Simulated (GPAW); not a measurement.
# ¹³C MAS spectrum of paramagnetic MnCO₃ at two spinning rates

MnCO₃, monoclinic, space group Cc (No. 9). Its Mn ions each carry a spin of 5/2, and some of their spin density reaches the other nuclei. That density was computed in GPAW with revPBE (U = 5 eV on Mn), the atoms as given and all moments parallel, and scaled down to the polarisation that a field gives above the ordering temperature, as S(S + 1)/(T − θ), with θ set to zero, which leaves the size of the shifts rough. The spread of the sidebands comes from the dipole fields of the ions. The spectra are drawn for 7.05 T (75.5 MHz) and 330 K, with lines of a set width; real ones are often much broader and then run together.

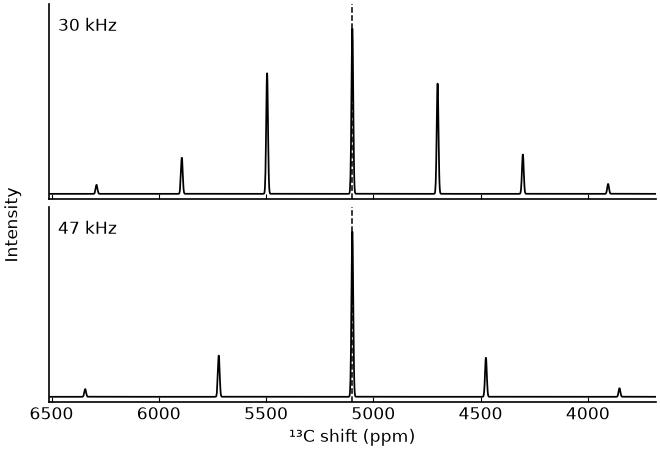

The isotropic line stands at 5098 ppm (dashed) in both spectra. All others are sidebands, 397 ppm apart at 30 kHz and 623 ppm at 47 kHz, so they move when the rate changes and give themselves away. Faster spinning also leaves fewer of them. Orbital shifts and those from an anisotropic g aren't included. The structure is taken as given: this run doesn't tell whether it is the form that the compound takes at room conditions.

The run (GPAW, SCF, revPBE+U, spin-polarised, MnCO3, 10 atoms, k-mesh 5×5×4, cutoff 500 eV) took 2.6 min on 4 MPI ranks of Arm Neoverse V1, shared host.
